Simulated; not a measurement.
# Mg₂TiO₄ seen along its three axes

Mg₂TiO₄, tetragonal, space group P4₁22 (No. 91), with a = 5.980 Å and c = 8.389 Å. Cell and atoms were relaxed with PBEsol.

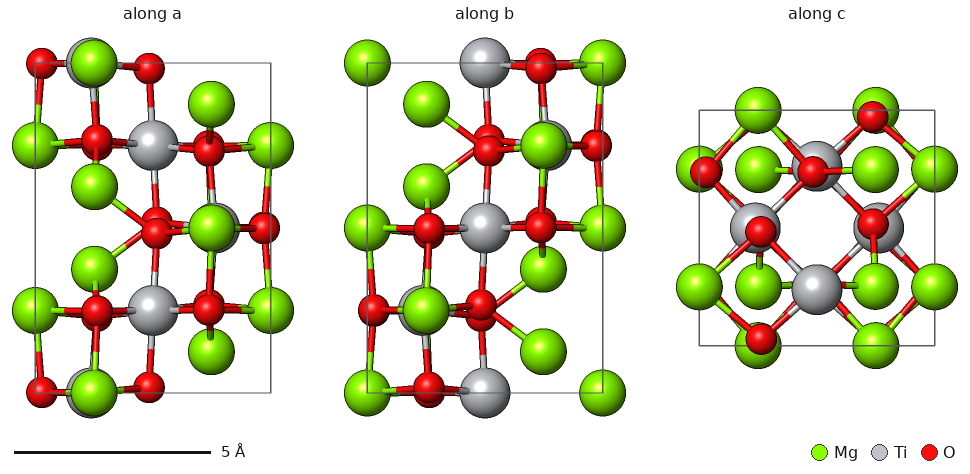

Down c the outline of the cell is a square, 5.98 Å on a side. The other two views show the cell's height c = 8.39 Å.

The structure is taken as given: this run doesn't tell whether it is the form that the compound takes at room conditions.

The run (cell relaxation, PBEsol, Mg2TiO4, 28 atoms, k-mesh 5×5×3, cutoff 420 eV) took 75 s on 4 threads of Arm Neoverse V1, shared host.
